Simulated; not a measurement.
# CrCuO₂: infrared lines

CrCuO₂ (space group R3̄m, No. 166), with a = 2.990 Å and c = 17.030 Å. The modes were computed with PBEsol+U by linear response (a plane-wave cutoff of 420 eV and 9 × 9 × 9 k-points), at the computed lattice constants. Each line is drawn with a width of 10 cm⁻¹, chosen for the plot; the lines are those of transverse modes, and the longitudinal ones of polar modes lie higher.

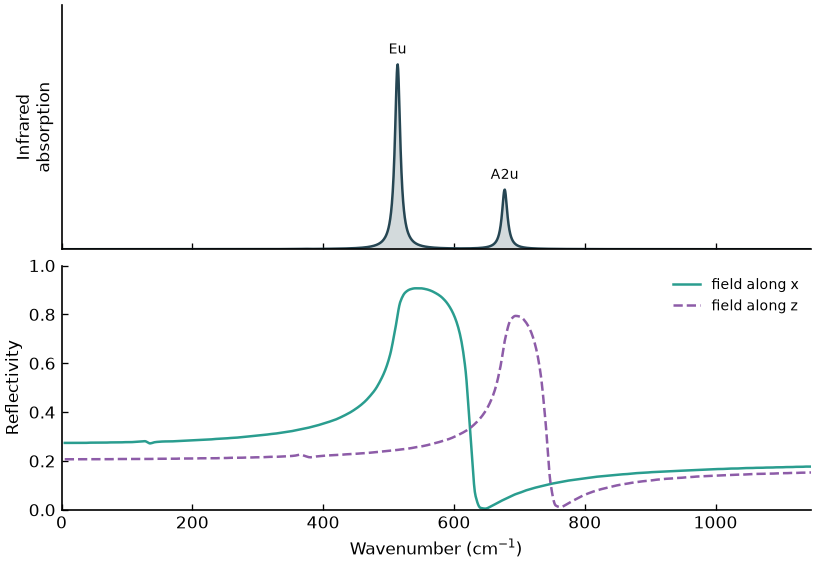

The primitive cell has four atoms, so there are 9 optical modes at the zone centre; they fall on six frequencies. The strongest infrared line is the Eu one at 513.9 cm⁻¹. With the field along x more than 80 % of the light is reflected from about 515 to 600 cm⁻¹: the reststrahlen band. The reflectivity treats each mode as an oscillator whose damping is assumed to be 2 % of its frequency.

| frequency (cm⁻¹) | modes | symmetry | infrared (strongest = 100) |
| --- | --- | --- | --- |
| 133.3 | 2 | Eu | 0 |
| 372.2 | 1 | A2u | 0.1 |
| 457.3 | 2 | Eg | 0 |
| 513.9 | 2 | Eu | 100 |
| 677.6 | 1 | A2u | 32 |
| 685.0 | 1 | A1g | 0 |

The run is spin-polarised and ferromagnetic; other magnetic orders weren't compared here.

The run (DFPT phonons, PBEsol+U, spin-polarised, CrCuO2, 4 atoms, k-mesh 9×9×9, cutoff 420 eV) took 9.2 min on 4 threads of Arm Neoverse N1, shared host.
